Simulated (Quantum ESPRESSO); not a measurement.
# The crystal structure of LaMnO₃

LaMnO₃ in the trigonal space group R3̄c, a = 5.519 Å and c = 13.213 Å. The picture shows the structure after relaxing cell and atoms with PBEsol in Quantum ESPRESSO.

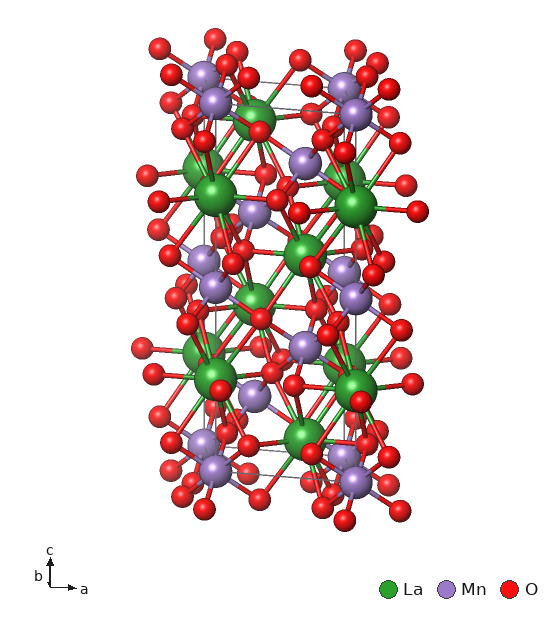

Atoms beyond the cell are drawn where they complete the neighbours of those inside.

Each La has nine O neighbours, three at 2.43 Å and six at 2.74 Å. Each Mn has six O neighbours, 1.96 Å away, at the corners of an octahedron. The MnO₆ octahedra share corners with one another. Each O is bound to three La and two Mn. Taken together, the bonds run through the whole crystal in three dimensions.

The conventional cell holds 6 formula units in 348.5 Å³, which makes a density of 6.91 g/cm³.

Cost of the run (Quantum ESPRESSO's pw.x, cell relaxation, PBEsol, spin-polarised, LaMnO3, 10 atoms, k-mesh 6×6×6, cutoff 612.3 eV): 13 min of wall time on 8 MPI ranks of Arm Neoverse V2, shared host.

[This study's Quantum ESPRESSO runs used version 7.5.]
